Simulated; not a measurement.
**The substitutional impurity Ru_Al in AlN (P6_3mc) at charge +2**

How does the lattice of AlN (P6_3mc) respond to Ru_Al at charge +2, and which states lie at the filling edge? The model is a cell of 72 host atoms with 1 Al taken out and 1 Ru put in.

Calculated with an electronic-structure code; plane-wave PAW DFT, r2SCAN; relaxation and single points of a defect supercell at fixed charge in a uniform background.

### 1. The starting structure

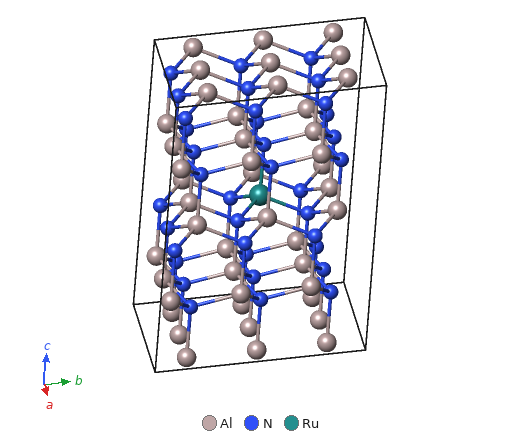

The cell as given, slightly off an axis (aluminium light grey, nitrogen blue, ruthenium teal). Some periodic images of atoms are drawn too.

The cell holds 72 atoms: 35 Al, 36 N and 1 Ru. Cell: a = 9.320 Å, b = 9.320 Å, c = 9.956 Å, α = 90.0°, β = 90.0°, γ = 120.0°. It derives from AlN (space group P6_3mc). Nearest the centre at fractional (0.444, 0.556, 0.500): Ru34 at 0.00 Å, N11 at 1.89 Å, N43 at 1.89 Å, N35 at 1.89 Å, N40 at 1.90 Å, Al9 at 3.07 Å, Al13 at 3.07 Å, Al41 at 3.07 Å. The cell carries charge +2.

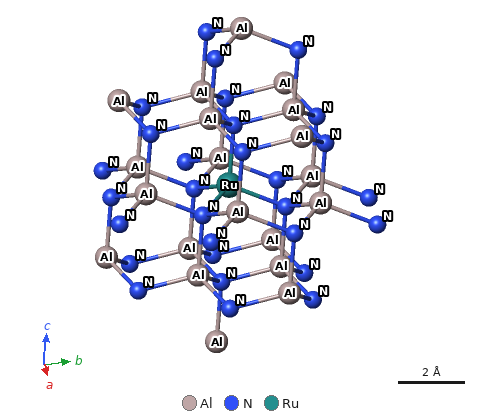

The atoms within 5 Å of the centre.

Coordinates:

```xyz
72
Lattice="9.3196 0.0000 0.0000 -4.6598 8.0710 0.0000 0.0000 0.0000 9.9565" Properties=species:S:1:pos:R:3 pbc="T T T"
Al    1.5533    0.8968    2.4852
Al    0.0000    1.7936    4.9743
N     1.5533    0.8968    4.3848
N     0.0000    1.7936    1.8957
Al    1.5533    0.8968    7.4634
Al    0.0000    1.7936    9.9525
N     1.5533    0.8968    9.3631
N     0.0000    1.7936    6.8739
Al    0.0000    3.5871    2.4852
Al   -1.5533    4.4839    4.9743
N     0.0000    3.5871    4.3848
N    -1.5533    4.4839    1.8957
Al    0.0000    3.5871    7.4634
Al   -1.5533    4.4839    9.9525
N     0.0000    3.5871    9.3631
N    -1.5533    4.4839    6.8739
Al   -1.5533    6.2774    2.4852
Al   -3.1065    7.1742    4.9743
N    -1.5533    6.2774    4.3848
N    -3.1065    7.1742    1.8957
Al   -1.5533    6.2774    7.4634
Al   -3.1065    7.1742    9.9525
N    -1.5533    6.2774    9.3631
N    -3.1065    7.1742    6.8739
Al    4.6598    0.8968    2.4852
Al    3.1065    1.7936    4.9743
N     4.6598    0.8968    4.3848
N     3.1065    1.7936    1.8957
Al    4.6598    0.8968    7.4634
Al    3.1065    1.7936    9.9525
N     4.6598    0.8968    9.3631
N     3.1065    1.7936    6.8739
Al    3.1065    3.5871    2.4852
Ru    1.5533    4.4839    4.9743
N     3.1065    3.5871    4.3848
N     1.5533    4.4839    1.8957
Al    3.1065    3.5871    7.4634
Al    1.5533    4.4839    9.9525
N     3.1065    3.5871    9.3631
N     1.5533    4.4839    6.8739
Al    1.5533    6.2774    2.4852
Al    0.0000    7.1742    4.9743
N     1.5533    6.2774    4.3848
N     0.0000    7.1742    1.8957
Al    1.5533    6.2774    7.4634
Al    0.0000    7.1742    9.9525
N     1.5533    6.2774    9.3631
N     0.0000    7.1742    6.8739
Al    7.7663    0.8968    2.4852
Al    6.2130    1.7936    4.9743
N     7.7663    0.8968    4.3848
N     6.2130    1.7936    1.8957
Al    7.7663    0.8968    7.4634
Al    6.2130    1.7936    9.9525
N     7.7663    0.8968    9.3631
N     6.2130    1.7936    6.8739
Al    6.2130    3.5871    2.4852
Al    4.6598    4.4839    4.9743
N     6.2130    3.5871    4.3848
N     4.6598    4.4839    1.8957
Al    6.2130    3.5871    7.4634
Al    4.6598    4.4839    9.9525
N     6.2130    3.5871    9.3631
N     4.6598    4.4839    6.8739
Al    4.6598    6.2774    2.4852
Al    3.1065    7.1742    4.9743
N     4.6598    6.2774    4.3848
N     3.1065    7.1742    1.8957
Al    4.6598    6.2774    7.4634
Al    3.1065    7.1742    9.9525
N     4.6598    6.2774    9.3631
N     3.1065    7.1742    6.8739
```

Screening for the image-charge correction: ε∞ = (4.49, 4.49, 4.72), ε0 = (8.15, 8.15, 9.65), computed on the host (DFPT, PBEsol, on the r2SCAN cell), and a cell off the functional's own equilibrium shifts the ionic part.

The cell's shortest repeat is 9.3 Å.

The run is spin-polarised, with the moment locked to 3 μB.

### 2. Geometry, r2SCAN

Each atom starts 0.05 Å or so off its site in a random direction: a symmetric start keeps its symmetry, and would miss off-centre moves and Jahn–Teller distortions. Forces are taken at one point at (¼, ¼, ¼). The cell holds 2 electrons fewer than the neutral one, with a uniform background that keeps it neutral on the whole. The moment is locked at 3 μB to get this spin state; other moments, where tried, are runs of their own.

Contents of qp2_M3.relax/input.yaml:

```yaml
crystal:
  lattice:
    - [9.31956554, 9.0e-08, 0.0]
    - [-4.65978284, 8.07098046, 0.0]
    - [0.0, 0.0, 9.95647772]
  atoms:
    - { symbol: Al, position: [0.22222222, 0.11111111, 0.24960167] }
    - { symbol: Al, position: [0.11111111, 0.22222222, 0.49960167] }
    - { symbol: "N", position: [0.22222222, 0.11111111, 0.44039833] }
    - { symbol: "N", position: [0.11111111, 0.22222222, 0.19039833] }
    - { symbol: Al, position: [0.22222222, 0.11111111, 0.74960167] }
    - { symbol: Al, position: [0.11111111, 0.22222222, 0.99960167] }
    - { symbol: "N", position: [0.22222222, 0.11111111, 0.94039833] }
    - { symbol: "N", position: [0.11111111, 0.22222222, 0.69039833] }
    - { symbol: Al, position: [0.22222222, 0.44444444, 0.24960167] }
    - { symbol: Al, position: [0.11111111, 0.55555556, 0.49960167] }
    - { symbol: "N", position: [0.22222222, 0.44444444, 0.44039833] }
    - { symbol: "N", position: [0.11111111, 0.55555556, 0.19039833] }
    - { symbol: Al, position: [0.22222222, 0.44444444, 0.74960167] }
    - { symbol: Al, position: [0.11111111, 0.55555556, 0.99960167] }
    - { symbol: "N", position: [0.22222222, 0.44444444, 0.94039833] }
    - { symbol: "N", position: [0.11111111, 0.55555556, 0.69039833] }
    - { symbol: Al, position: [0.22222222, 0.77777778, 0.24960167] }
    - { symbol: Al, position: [0.11111111, 0.88888889, 0.49960167] }
    - { symbol: "N", position: [0.22222222, 0.77777778, 0.44039833] }
    - { symbol: "N", position: [0.11111111, 0.88888889, 0.19039833] }
    - { symbol: Al, position: [0.22222222, 0.77777778, 0.74960167] }
    - { symbol: Al, position: [0.11111111, 0.88888889, 0.99960167] }
    - { symbol: "N", position: [0.22222222, 0.77777778, 0.94039833] }
    - { symbol: "N", position: [0.11111111, 0.88888889, 0.69039833] }
    - { symbol: Al, position: [0.55555556, 0.11111111, 0.24960167] }
    - { symbol: Al, position: [0.44444444, 0.22222222, 0.49960167] }
    - { symbol: "N", position: [0.55555556, 0.11111111, 0.44039833] }
    - { symbol: "N", position: [0.44444444, 0.22222222, 0.19039833] }
    - { symbol: Al, position: [0.55555556, 0.11111111, 0.74960167] }
    - { symbol: Al, position: [0.44444444, 0.22222222, 0.99960167] }
    - { symbol: "N", position: [0.55555556, 0.11111111, 0.94039833] }
    - { symbol: "N", position: [0.44444444, 0.22222222, 0.69039833] }
    - { symbol: Al, position: [0.55555556, 0.44444444, 0.24960167] }
    - { symbol: Ru, position: [0.44444444, 0.55555556, 0.49960167], spin: 3.0 }
    - { symbol: "N", position: [0.55555556, 0.44444444, 0.44039833] }
    - { symbol: "N", position: [0.44444444, 0.55555556, 0.19039833] }
    - { symbol: Al, position: [0.55555556, 0.44444444, 0.74960167] }
    - { symbol: Al, position: [0.44444444, 0.55555556, 0.99960167] }
    - { symbol: "N", position: [0.55555556, 0.44444444, 0.94039833] }
    - { symbol: "N", position: [0.44444444, 0.55555556, 0.69039833] }
    - { symbol: Al, position: [0.55555556, 0.77777778, 0.24960167] }
    - { symbol: Al, position: [0.44444444, 0.88888889, 0.49960167] }
    - { symbol: "N", position: [0.55555556, 0.77777778, 0.44039833] }
    - { symbol: "N", position: [0.44444444, 0.88888889, 0.19039833] }
    - { symbol: Al, position: [0.55555556, 0.77777778, 0.74960167] }
    - { symbol: Al, position: [0.44444444, 0.88888889, 0.99960167] }
    - { symbol: "N", position: [0.55555556, 0.77777778, 0.94039833] }
    - { symbol: "N", position: [0.44444444, 0.88888889, 0.69039833] }
    - { symbol: Al, position: [0.88888889, 0.11111111, 0.24960167] }
    - { symbol: Al, position: [0.77777778, 0.22222222, 0.49960167] }
    - { symbol: "N", position: [0.88888889, 0.11111111, 0.44039833] }
    - { symbol: "N", position: [0.77777778, 0.22222222, 0.19039833] }
    - { symbol: Al, position: [0.88888889, 0.11111111, 0.74960167] }
    - { symbol: Al, position: [0.77777778, 0.22222222, 0.99960167] }
    - { symbol: "N", position: [0.88888889, 0.11111111, 0.94039833] }
    - { symbol: "N", position: [0.77777778, 0.22222222, 0.69039833] }
    - { symbol: Al, position: [0.88888889, 0.44444444, 0.24960167] }
    - { symbol: Al, position: [0.77777778, 0.55555556, 0.49960167] }
    - { symbol: "N", position: [0.88888889, 0.44444444, 0.44039833] }
    - { symbol: "N", position: [0.77777778, 0.55555556, 0.19039833] }
    - { symbol: Al, position: [0.88888889, 0.44444444, 0.74960167] }
    - { symbol: Al, position: [0.77777778, 0.55555556, 0.99960167] }
    - { symbol: "N", position: [0.88888889, 0.44444444, 0.94039833] }
    - { symbol: "N", position: [0.77777778, 0.55555556, 0.69039833] }
    - { symbol: Al, position: [0.88888889, 0.77777778, 0.24960167] }
    - { symbol: Al, position: [0.77777778, 0.88888889, 0.49960167] }
    - { symbol: "N", position: [0.88888889, 0.77777778, 0.44039833] }
    - { symbol: "N", position: [0.77777778, 0.88888889, 0.19039833] }
    - { symbol: Al, position: [0.88888889, 0.77777778, 0.74960167] }
    - { symbol: Al, position: [0.77777778, 0.88888889, 0.99960167] }
    - { symbol: "N", position: [0.88888889, 0.77777778, 0.94039833] }
    - { symbol: "N", position: [0.77777778, 0.88888889, 0.69039833] }
  host:
    repeats: [3, 3, 2]
    atoms:
      - { symbol: Al, position: [0.66666667, 0.33333333, 0.49920333] }
      - { symbol: Al, position: [0.33333333, 0.66666667, 0.99920333] }
      - { symbol: "N", position: [0.66666667, 0.33333333, 0.88079667] }
      - { symbol: "N", position: [0.33333333, 0.66666667, 0.38079667] }
total_charge: 2
basis:
  ecutwfc: 500
  xc_grid: 2
hamiltonian:
  xc: r2scan
  pseudopotentials: { kind: paw, paw: { folder: soft_1 } }
kpoints:
  mp_grid: { grid: [1, 1, 1], shift: [0.25, 0.25, 0.25] }
magnetization:
  spin_polarized: true
  initial_magnetization: 3
  spin_locking: { lock_magnetization: hard }
scf:
  occupations: { method: fixed }
  max_iter: 80
output:
  forces: true
  charged_corrections:
    epsilon: [4.49, 4.49, 4.72]
    static_epsilon: [8.15, 8.15, 9.65]
    defect_position: [0.444444, 0.555556, 0.499602]
relax:
  f_tol: 0.02
  max_steps: 80
  random_displacement: { amplitude: 0.05, seed: 1512 }
checkpoint:
  write: "../qp2_M3.relax.run"
  compress: false
  write_wavefunctions: true
  write_every: 100000
```

On the command line:

```
$ dft run input.yaml --threads 4 --pin off --max-ram 15073MiB --backend cpu --events-out ev --progress --plain --runs-dir out
```

Numbers of over 12 decimals in the logs are rounded to 6 here.

What it wrote:

```text
[... repeated set-up lines and file paths are left out, and long positions are rounded to six places ...]
Warning: This run holds its total moment fixed (magnetization.spin_locking.lock_magnetization: hard) and mixes its density by anderson or broyden (scf.mixing.algorithm, typed or taken by auto). [...]
Engine: dft, aarch64-unknown-linux-gnu
Pseudopotentials: kind: paw
Pseudopotential: Al, paw, valence charge 3, recommended cutoff 500 eV (meta_gga), soft_1/Al.paw
Pseudopotential: N, paw, valence charge 5, recommended cutoff 500 eV (meta_gga), soft_1/N.paw
Pseudopotential: Ru, paw, valence charge 16, recommended cutoff 500 eV (meta_gga), soft_1/Ru.paw
Functional definition: r2SCAN
  parameter k0 = 0.174
  parameter k1 = 0.065
  parameter a1 = 4.9479
  exchange = r2scan_x(k0 = k0, k1 = k1, a1 = a1)
  correlation = r2scan_c
Crystal: 72 atoms, lattice volume = 748.907 Å³
Basis set: ecut = 500 eV, 18913 PW (Γ), exchange–correlation on 144×144×150 points (8 copies of the dense FFT grid, shifted against one another)
Bands: 223, of which v1, the nominal top of the filled ones, is band 150 counted from 1 (149 counted from 0)
Symmetry: 1 space group operations
k-points: 1
Non-local potential: Al, projectors of the file, l = 0: 2, l = 1: 2, l = 2: 1
Non-local potential: N, projectors of the file, l = 0: 2, l = 1: 2, l = 2: 1
Non-local potential: Ru, projectors of the file, l = 0: 3, l = 1: 2, l = 2: 2, l = 3: 1
PAW form: soft (Blöchl's): semilocal exchange-correlation on the pseudo side does not see the compensation charge
PAW frozen core: Al, regenerated for the run's functional (the file was generated under x = pbe(κ = 0.804, μ = 0.219515), c = pbe(β = 0.066725))
PAW frozen core: N, regenerated for the run's functional (the file was generated under x = pbe(κ = 0.804, μ = 0.219515), c = pbe(β = 0.066725))
PAW frozen core: Ru, regenerated for the run's functional (the file was generated under x = pbe(κ = 0.804, μ = 0.219515), c = pbe(β = 0.066725))
PAW one-centre angular grid: Al, 302 points (default); XC on 160 Gauss nodes
PAW one-centre angular grid: N, 302 points (default); XC on 160 Gauss nodes
PAW one-centre angular grid: Ru, 590 points (default); XC on 160 Gauss nodes
Initial density: superposition of atomic densities (chi_scale 0.1, normalization cell, long waves kept (reshape's long-wave potential 0.03 eV rms))
Starting moments: Σ|m| = 3 μB on 1 of 72 sites
Initial wavefunctions: pseudopotential atomic-orbital guess
Functional: x = r2scan, c = r2scan; τ floored in thin density (d = 2e-4 eV/Å³)
SCF iter   1: F=—  HF=-38829.720270 eV  |F-HF|=—  |Δ(HF+E_count)|=         —  Δρ=7.55e-2 (↑7.55e-2 ↓7.23e-2)  dr2=2.07e2  dr2_τ=5.36e0  dr2_m=8.47e-1  M=3.000 μB ∫|m|=3.129 μB  β_m=1.20  ethr=3.10e-3  ⟨swp⟩=5.0  Hψ=1534  notcnv=0  defer=140
preconditioner: auto → Resta (q_TF=auto, 2.341 Å⁻¹)  ε∞=3.3  [insulator: Δε(μ)=0.103 eV  Ē_g=15.106 eV  n_scr=162 (ndim 8)  ℏωp=23.1 eV  f_vac=0.000  ε∞_Penn≈3.3]
spin=Collinear: Resta preconditioning applied to the charge; magnetization (m = ρ↑ − ρ↓) channel mixes plain (no charge-response kernel on spin).
SCF iter   2: F=—  HF=-38788.564904 eV  |F-HF|=—  |Δ(HF+E_count)|=    4.12e1  Δρ=3.62e-2 (↑3.62e-2 ↓3.57e-2)  dr2=4.90e1  dr2_τ=5.81e-1  dr2_m=4.06e-2  M=3.000 μB ∫|m|=3.186 μB  β_m=1.20  ethr=3.10e-3  ⟨swp⟩=3.0  Hψ=773  notcnv=0  defer=143  κ⁻¹=1.0e0(r=1)
SCF iter   3: F=—  HF=-38783.550804 eV  |F-HF|=—  |Δ(HF+E_count)|=    5.01e0  Δρ=1.97e-2 (↑1.85e-2 ↓1.97e-2)  dr2=8.11e0  dr2_τ=7.64e-2  dr2_m=4.26e-2  M=3.000 μB ∫|m|=3.186 μB  β_m=1.20  ethr=3.10e-3  ⟨swp⟩=2.0  Hψ=754  notcnv=0  defer=141  κ⁻¹=6.4e-2(r=2)
SCF iter   4: F=—  HF=-38784.062524 eV  |F-HF|=—  |Δ(HF+E_count)|=   5.12e-1  Δρ=1.24e-2 (↑1.21e-2 ↓1.24e-2)  dr2=2.60e0  dr2_τ=4.53e-2  dr2_m=2.69e-2  M=3.000 μB ∫|m|=3.178 μB  β_m=1.20  ethr=2.71e-3  ⟨swp⟩=2.5  Hψ=617  notcnv=0  defer=143  κ⁻¹=2.3e-2(r=3)
[...]
Magnetization: 3.0000 μB (151.0000 up, 148.0000 down)
Absolute magnetization: 3.1697 μB (∫|ρ↑−ρ↓|, with the PAW one-centre terms)
Spin contamination: 0.0181 ħ² per cell (⟨S²⟩ above its minimum at these occupations)
Per-site moments (μB) at R_I (Å): [(1.4248117116148185e-5, 0.775725), (0.00591358, 0.767401), (0.000822326, 0.769418), [... 69 left out ...]
Free energy (F): -38787.266948 eV
Harris-Foulkes:  -38787.266948 eV  (|F-HF|=9.44e-9)
Internal energy: -38787.266948 eV  (E = F + TS)
E sigma→0 (E₀):  -38787.266948 eV
Fermi energy:    8.388837 (↑ 8.388837, ↓ 6.952937) eV
--- Per-component energies (eV) ---
  E_band       = 121.907111
  E_kinetic    = 6078.894045
  E_local      = -10550.007092  (includes V_loc(G=0)·N_el)
  E_nonlocal   = 1971.474012
  E_hartree    = 3986.642569
  E_xc         = -3572.491184
  E_vxc        = -4419.721419  (∫ρ·V_xc dr)
  E_paw        = -24820.819423  (= ΣΔE_a)
  E_vpaw       = -1172.562397  (= ΣTr[D̂ρ^β])
  E_aug_tail   = 0.001029  (compensation charges beyond the density's cutoff)
  E_vtau       = 240.543469  (kinetic-family band-sum trace: ∫τ·v_τ [+ j·A + Jᵃ·Aᵃ] dr)
  E_ewald      = -11877.481836
  E_core_change = -3.479069  (= ΣΔE_core)
  E_smearing   = -0.000000  (= −TS)
  E_closure    = 0.000000  (closes the sum)
  E_deformation_potential = 34.933135  (in the stress; not in F)
  Σ components = -38787.266948   (vs F -38787.266948, Δ=0.00e0)
--- Forces (eV/Å), atoms counted from 1 ---
  atom   1  Al     0.00012951     0.00002060     0.00021642
  atom   2  Al     0.00040396     0.00037150    -0.00001665
  [... 6 atoms left out ...]
  atom   9  Al     0.00020614    -0.00034542     0.00229039
  [... 1 atom left out ...]
  atom  11  N     -0.00232916    -0.00054960    -0.00124512
  [... 1 atom left out ...]
  atom  13  Al     0.00004638     0.00017707    -0.00045403
  [... 20 atoms left out ...]
  atom  34  Ru     0.00268632     0.00132723    -0.00190450
  atom  35  N     -0.00023485    -0.00190472     0.00225939
  [... 1 atom left out ...]
  atom  37  Al    -0.00047935    -0.00008081    -0.00193938
  [... 2 atoms left out ...]
  atom  40  N      0.00079576     0.00047951     0.00159999
  atom  41  Al     0.00054753    -0.00004102     0.00017870
  [... 1 atom left out ...]
  atom  43  N     -0.00177275     0.00070691     0.00110017
  [... 1 atom left out ...]
  atom  45  Al    -0.00059704    -0.00028182    -0.00078968
  [... 27 atoms left out ...]
  max |Σ_I F_I| component: 1.19e-2 eV/Å
--- Charged-cell corrections in eV (Makov–Payne, q = +2.000 e, ε = [8.150, 8.150, 9.650]) ---
  F (periodic)     = -38787.266948  (uncorrected; the corrections below are reported, never added to it)
  E_corr1          = +1.051110  (monopole, q²α_M/2ε̄L, of the cell on which ε is isotropic)
  F Makov-Payne    = -38786.215838  (F + E_corr1; no measured alignment; for a localised charge, not one spread in a band: unchecked)
  no potential alignment in this run, which stands beside a crystal: run the host's input off dft write-host-input, and read the two finished runs by dft place-levels (neither reads a slab, a wire or a sheet, whose cell leaves a vacuum)
--- Band table (eV) ---
  k-point 0 ↑: bands = ["-69.4644", "-38.7942", "-38.7335", "-38.6809", [... 215 left out ...] "18.0623", "18.1009", "18.1474", "18.1879"]
  k-point 0 ↓: bands = ["-67.5903", "-37.0517", "-36.6083", "-36.5968", [... 215 left out ...] "18.0874", "18.1237", "18.1986", "18.2295"]
--- Relaxed structure (7 steps of the walk, 7 accepted, 0 SCFs on fresh bases) ---
  F+E_penalty+E_count = -38787.26694840 eV   max|allowed force component| = 2.909e-3 eV/Å
  atoms:
    - { symbol: Al, position: [0.221824, 0.109929, 0.249302] }
    - { symbol: Al, position: [0.105700, 0.212780, 0.502680] }
    [... 6 atoms left out ...]
    - { symbol: Al, position: [0.217734, 0.441064, 0.243862] }
    [... 1 atom left out ...]
    - { symbol: N, position: [0.210393, 0.433821, 0.440423] }
    [... 1 atom left out ...]
    - { symbol: Al, position: [0.214096, 0.439908, 0.752191] }
    [... 20 atoms left out ...]
    - { symbol: Ru, position: [0.443163, 0.557107, 0.492412] }
    - { symbol: N, position: [0.556811, 0.443276, 0.439329] }
    [... 1 atom left out ...]
    - { symbol: Al, position: [0.558677, 0.441539, 0.752361] }
    [... 2 atoms left out ...]
    - { symbol: N, position: [0.443647, 0.556800, 0.685731] }
    - { symbol: Al, position: [0.559155, 0.782519, 0.243925] }
    [... 1 atom left out ...]
    - { symbol: N, position: [0.566441, 0.789952, 0.440555] }
    [... 1 atom left out ...]
    - { symbol: Al, position: [0.560433, 0.786216, 0.752221] }
    [... 27 atoms left out ...]
[key lines of the parts left out:]
SCF converged after 2 iterations
```

It took 3.5 min on 4 threads of Arm Neoverse V1, shared host; peak memory 2.7 GiB; 14 min of CPU time.

(Continued in part 2 of 2.)

[Logs are printed without paths, hosts, clocks, repeated set-up lines and the standing remarks that a program may print on its own settings, such as how far it seeks lower states.]

[Hosts, paths, dates, database ids (printed as entryN), source tags and the programs' standing remarks are cut or masked in the printed files.]

[A defect's name tells the site on which it was built; relaxed atoms can leave that site.]

[For some hosts the program warned that the k-mesh of the response run may be too coarse for force constants and the static dielectric constant; such warnings are not shown here.]
